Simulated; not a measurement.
Consider Li$_{5}$NbO$_{5}$.

Input

```
crystal:
  lattice:
    - [4.8449694922, -2.025984844, 0.0017691424]
    - [4.8449694922, 2.025984844, 0.0017691424]
    - [-1.8700632041, 0.0, 5.5083748385]
  atoms:
    - { symbol: Li, position: [0.7109411516, 0.7109411516, 0.3440026628] }
    - { symbol: Li, position: [0.6906897028, 0.6906897028, 0.8611561737] }
    - { symbol: Li, position: [0.0, 0.0, 0.5] }
    - { symbol: Li, position: [0.3093102972, 0.3093102972, 0.1388438263] }
    - { symbol: Li, position: [0.2890588484, 0.2890588484, 0.6559973372] }
    - { symbol: Nb, position: [0.0, 0.0, 0.0] }
    - { symbol: O, position: [0.8618568852, 0.8618568852, 0.1795363857] }
    - { symbol: O, position: [0.8410908504, 0.8410908504, 0.6794328431] }
    - { symbol: O, position: [0.5, 0.5, 0.0] }
    - { symbol: O, position: [0.1589091496, 0.1589091496, 0.3205671569] }
    - { symbol: O, position: [0.1381431148, 0.1381431148, 0.8204636143] }
basis:
  ecutwfc: 520.0
kpoints:
  mp_grid: { grid: [6, 6, 4] }
hamiltonian:
  xc: lda
  pseudopotentials: { kind: paw, paw: { folder: soft_1 } }
scf:
  occupations: { method: gaussian, width: 0.05 }
output:
  forces: true
  stress: true
  eigenvalues: true
  write_density: true
  write_potential: true
  elf: true
  volumetric_format: npy
```

Launched as:

```sh
dft run input.yaml --threads 4 --pin off --max-ram 8192MiB --backend cpu --events-out ev --progress --plain --runs-dir out
```

Below, planes, directions and counts refer to the conventional cell (a = 9.69 Å, b = 4.05 Å, c = 5.82 Å, α = 90.00°, β = 108.73°, γ = 90.00°).

Space group C2/m; a structure from a database of computed crystals, not necessarily the ambient phase; changed on purpose from its base cell (shift of O7 along its free direction, its symmetry partners moved alike: +0.090 A in the relaxed cell; volume per atom at fixed shape 9.8320); not relaxed (largest force 0.9 eV/Å); computed pressure about −6 GPa in this cell; PAW files of the earlier set (soft_1).

Theory: DFT LDA, scalar-relativistic, plane waves, PAW.

> What will maps of the valence pseudo-density and electron localisation function show?

Nb–O (2.03 Å): ρ at the midpoint is about 0.8 e/Å³; the ELF peaks at about 0.80 in the valence shell of O, 0.6 Å from its nucleus, and drops to about 0.25 between the two atoms (no shared electron pair shows on this line).

> Does the calculation give a band gap?

It is gapped, with a Kohn–Sham gap of 3.0 eV on the k-point mesh (the band edges may lie off the mesh, which would make the gap smaller).

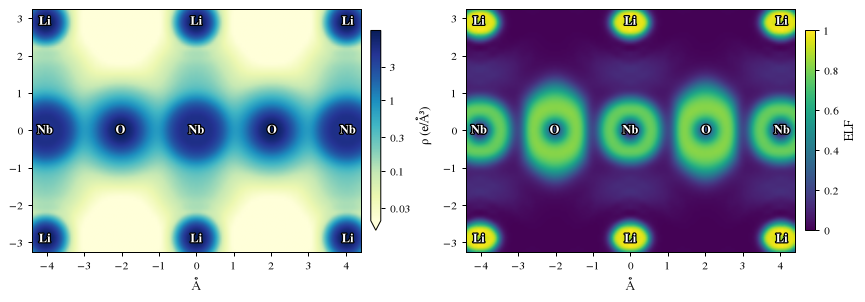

Computed valence pseudo-density and electron localisation function on the (100) plane of the conventional cell, in this order. 

Timing: the LDA single point behind this (11 atoms in its input) needed 10 s of wall time on 4 threads of Arm Neoverse N1, with a peak memory of 0.58 GiB. The host was shared with other jobs. The program was a development build.
